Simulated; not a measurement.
**Single-point calculation, with input and output: C₁₀H₂₁AuS**

C₁₀H₂₁AuS, SMILES CCCCCCCCCC[S][Au], computed with RKS HSE06/def2-SVP.

The geometry comes from this level: PBE-D4/def2-SVP. Figures and captions count atoms from 1; the log counts them from 0 in places.

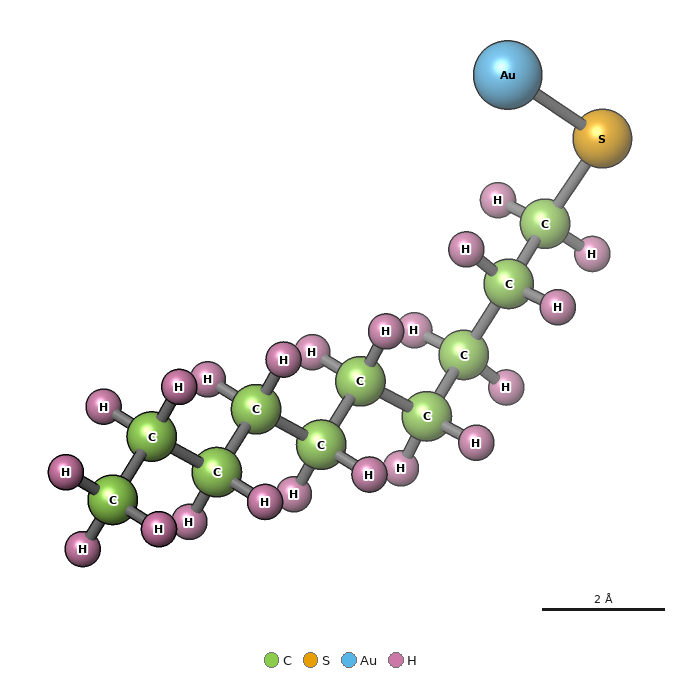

**Figure 1.** The structure (ball-and-stick view, seen at a tilt). Sticks mark near contacts. Bond lengths as drawn: Au–S 2.27 Å, C–C 1.53 to 1.54 Å, C–H 1.11 Å and C–S 1.83 Å.

Input
```yaml
crystal:
  periodic: [false, false, false]
  atoms:
    - {symbol: C, position_ang: [-5.591986, -0.202375, 1.310165]}
    - {symbol: C, position_ang: [-4.088512, -0.259400, 1.589536]}
    - {symbol: C, position_ang: [-3.226751, 0.144193, 0.388133]}
    - {symbol: C, position_ang: [-1.720313, 0.091840, 0.659042]}
    - {symbol: C, position_ang: [-0.857166, 0.495305, -0.540326]}
    - {symbol: C, position_ang: [0.648187, 0.433987, -0.263174]}
    - {symbol: C, position_ang: [1.514639, 0.811030, -1.470745]}
    - {symbol: C, position_ang: [3.025392, 0.832774, -1.194332]}
    - {symbol: C, position_ang: [3.609399, -0.531448, -0.805909]}
    - {symbol: C, position_ang: [5.112818, -0.487140, -0.539663]}
    - {symbol: S, position_ang: [5.891606, -2.092224, -0.115764]}
    - {symbol: Au, position_ang: [4.782593, -2.716262, 1.769283]}
    - {symbol: H, position_ang: [-6.187530, -0.499649, 2.197177]}
    - {symbol: H, position_ang: [-5.909839, 0.821911, 1.021904]}
    - {symbol: H, position_ang: [-5.873066, -0.879803, 0.476296]}
    - {symbol: H, position_ang: [-3.842445, 0.400215, 2.451985]}
    - {symbol: H, position_ang: [-3.806003, -1.287110, 1.911213]}
    - {symbol: H, position_ang: [-3.468397, -0.516391, -0.476044]}
    - {symbol: H, position_ang: [-3.507175, 1.172513, 0.063333]}
    - {symbol: H, position_ang: [-1.478796, 0.750819, 1.524308]}
    - {symbol: H, position_ang: [-1.440503, -0.937017, 0.982307]}
    - {symbol: H, position_ang: [-1.132611, 1.524885, -0.864606]}
    - {symbol: H, position_ang: [-1.098370, -0.163756, -1.405449]}
    - {symbol: H, position_ang: [0.905746, -0.591578, 0.082936]}
    - {symbol: H, position_ang: [0.894010, 1.108249, 0.589466]}
    - {symbol: H, position_ang: [1.202163, 1.813562, -1.838075]}
    - {symbol: H, position_ang: [1.304281, 0.105775, -2.306891]}
    - {symbol: H, position_ang: [3.238982, 1.566903, -0.383985]}
    - {symbol: H, position_ang: [3.554318, 1.214554, -2.095612]}
    - {symbol: H, position_ang: [3.113226, -0.913633, 0.114016]}
    - {symbol: H, position_ang: [3.398370, -1.281768, -1.598886]}
    - {symbol: H, position_ang: [5.668404, -0.199560, -1.462521]}
    - {symbol: H, position_ang: [5.365349, 0.270588, 0.230865]}
basis:
  gaussian: {orbitals: def2-SVP}
hamiltonian: {xc: {name: HSE06}}
output: {forces: true}
```

Launch command:
```bash
dft run in.yaml --threads 4 --pin off --events-out ev --progress --plain --max-ram 6963MiB
```

The program's output
```
Functional definition: HSE06
  name "HSE06"
  cite "Heyd, Scuseria & Ernzerhof, J. Chem. Phys. 118, 8207 (2003) doi:10.1063/1.1564060"
  cite "Krukau, Vydrov, Izmaylov & Scuseria, J. Chem. Phys. 125, 224106 (2006) doi:10.1063/1.2404663"
  cite "Heyd & Scuseria, J. Chem. Phys. 120, 7274 (2004) doi:10.1063/1.1668634"
  cite "Ernzerhof & Perdew, J. Chem. Phys. 109, 3313 (1998) doi:10.1063/1.476928"
  cite "Perdew, Burke & Ernzerhof, Phys. Rev. Lett. 77, 3865 (1996) doi:10.1103/PhysRevLett.77.3865"
  parent pbe
  parameter a = 0.25
  parameter omega = 0.11/bohr
  # The whole range is PBE's own exchange, as in plane waves. The composition of these papers is wPBEh.
  exchange = pbe_x - a*pbe_x_sr(omega) + a*exact_x_sr(omega)
  correlation = pbe_c
3049 factors; integrals over basis functions are off by at most 1.2e-3 eV
221 factors; integrals over basis functions are off by at most 1.1e-6 eV
mean field evaluation 1: about -25194.2629 eV, gradient 8.5e1 eV
mean field evaluation 2: about -25138.8768 eV, gradient 1.4e2 eV
mean field evaluation 4: about -25212.9324 eV, gradient 1.0e1 eV
mean field evaluation 8: about -25213.2752 eV, gradient 6.1e-1 eV
mean field evaluation 16: about -25213.9466 eV, gradient 8.8e-4 eV
mean field -25213.94663124 eV, -926.5954480714 hartree, gradient 6.6e-5 eV, S^2 0.000000; 0 other end points of the search recorded, 0 dependent functions left out
the calculation of the forces begins
reference -25213.94669887 eV, -926.5954505565 hartree; 58, 58 occupied and 237, 237 virtual orbitals, 3049 factors
Total energy: -25213.94669887 eV, -926.5954505565 hartree
Atom 0 at    -5.591986    -0.202375     1.310165 Å, force    -0.021081     0.008446    -0.027486 eV/Å
Atom 1 at    -4.088512    -0.259400     1.589536 Å, force     0.026792    -0.013820     0.045671 eV/Å
Atom 2 at    -3.226751     0.144193     0.388133 Å, force    -0.028976     0.020465    -0.064933 eV/Å
Atom 3 at    -1.720313     0.091840     0.659042 Å, force     0.025544    -0.018844     0.066436 eV/Å
Atom 4 at    -0.857166     0.495305    -0.540326 Å, force    -0.026058     0.021097    -0.065720 eV/Å
Atom 5 at     0.648187     0.433987    -0.263174 Å, force     0.011927    -0.015792     0.062996 eV/Å
Atom 6 at     1.514639     0.811030    -1.470745 Å, force    -0.033516     0.004745    -0.054476 eV/Å
Atom 7 at     3.025392     0.832774    -1.194332 Å, force     0.021467     0.033087     0.015286 eV/Å
Atom 8 at     3.609399    -0.531448    -0.805909 Å, force     0.002687    -0.055773     0.038444 eV/Å
Atom 9 at     5.112818    -0.487140    -0.539663 Å, force     0.107597     0.057461    -0.100805 eV/Å
Atom 10 at     5.891606    -2.092224    -0.115764 Å, force    -0.187157     0.201747     0.026974 eV/Å
Atom 11 at     4.782593    -2.716262     1.769283 Å, force     0.067745    -0.012208    -0.040092 eV/Å
Atom 12 at    -6.187530    -0.499649     2.197177 Å, force     0.157019     0.071137    -0.211287 eV/Å
Atom 13 at    -5.909839     0.821911     1.021904 Å, force     0.084107    -0.250432     0.076501 eV/Å
Atom 14 at    -5.873066    -0.879803     0.476296 Å, force     0.075362     0.162211     0.208541 eV/Å
Atom 15 at    -3.842445     0.400215     2.451985 Å, force    -0.070843    -0.156173    -0.218487 eV/Å
Atom 16 at    -3.806003    -1.287110     1.911213 Å, force    -0.078977     0.251529    -0.087706 eV/Å
Atom 17 at    -3.468397    -0.516391    -0.476044 Å, force     0.061243     0.156331     0.218795 eV/Å
Atom 18 at    -3.507175     1.172513     0.063333 Å, force     0.070752    -0.250555     0.090178 eV/Å
Atom 19 at    -1.478796     0.750819     1.524308 Å, force    -0.063527    -0.152804    -0.218166 eV/Å
Atom 20 at    -1.440503    -0.937017     0.982307 Å, force    -0.074107     0.248943    -0.087924 eV/Å
Atom 21 at    -1.132611     1.524885    -0.864606 Å, force     0.070338    -0.250864     0.088194 eV/Å
Atom 22 at    -1.098370    -0.163756    -1.405449 Å, force     0.062431     0.154438     0.217546 eV/Å
Atom 23 at     0.905746    -0.591578     0.082936 Å, force    -0.069320     0.251861    -0.094921 eV/Å
Atom 24 at     0.894010     1.108249     0.589466 Å, force    -0.066251    -0.154599    -0.214938 eV/Å
Atom 25 at     1.202163     1.813562    -1.838075 Å, force     0.083582    -0.240977     0.096239 eV/Å
Atom 26 at     1.304281     0.105775    -2.306891 Å, force     0.054525     0.170347     0.208110 eV/Å
Atom 27 at     3.238982     1.566903    -0.383985 Å, force    -0.055595    -0.179957    -0.199424 eV/Å
Atom 28 at     3.554318     1.214554    -2.095612 Å, force    -0.136419    -0.104335     0.216076 eV/Å
Atom 29 at     3.113226    -0.913633     0.114016 Å, force     0.115834     0.107448    -0.233718 eV/Å
Atom 30 at     3.398370    -1.281768    -1.598886 Å, force     0.064591     0.189352     0.188364 eV/Å
Atom 31 at     5.668404    -0.199560    -1.462521 Å, force    -0.175867    -0.046587     0.241128 eV/Å
Atom 32 at     5.365349     0.270588     0.230865 Å, force    -0.075850    -0.206925    -0.185395 eV/Å
Dipole moment:    -0.363637     0.177355     0.218462 e Å
```

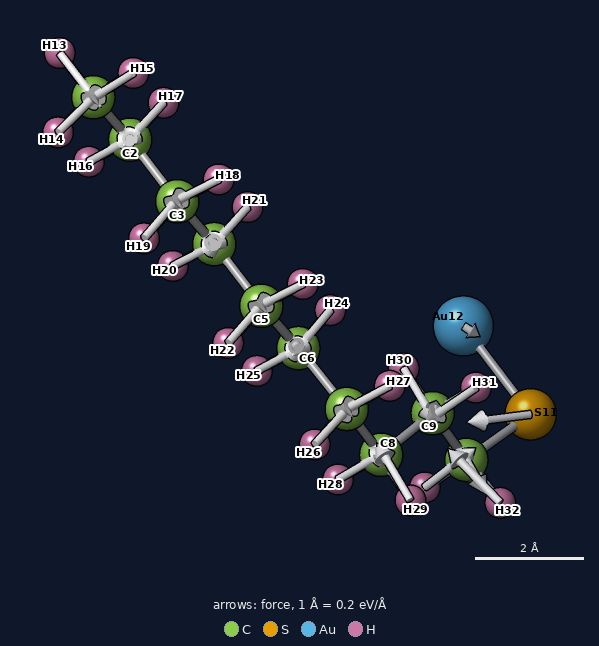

**Figure 2.** Forces on the atoms as white arrows (ball-and-stick view, seen at a tilt; atoms are numbered from 1 in the order of the input). The largest act on H32 (0.30 eV/Å); H33 (0.29 eV/Å); H16, H17, H24, H30 (0.28 eV/Å); S11 (0.28 eV/Å), among others. The geometry is not a stationary point of this energy.

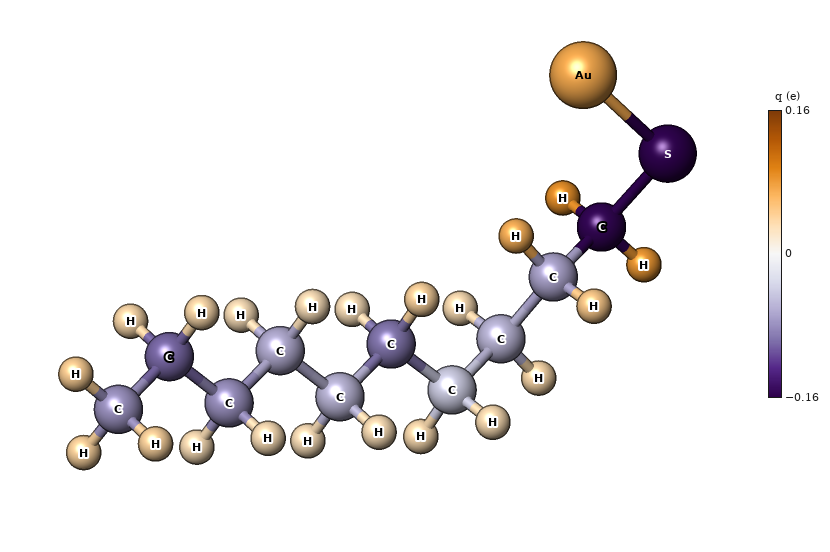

**Figure 3.** Mulliken charges, as the colour of each atom (ball-and-stick view, seen at a tilt; Mulliken charges depend strongly on the basis). By element: C −0.15 to −0.04, S −0.16, Au +0.07 and H +0.03 to +0.09 e.

Results in brief

```tsv
quantity	value
outcome	converged
total energy	−25213.9467 eV
SCF solution under orbital rotations	stable
largest force (length of the vector)	0.302 eV/Å
dipole moment	2.21 D
hardware	4 threads of Arm Neoverse V2, 23 GiB of memory available, shared host
wall time	13 s (CPU time 50 s)
peak memory	1.5 GiB
```
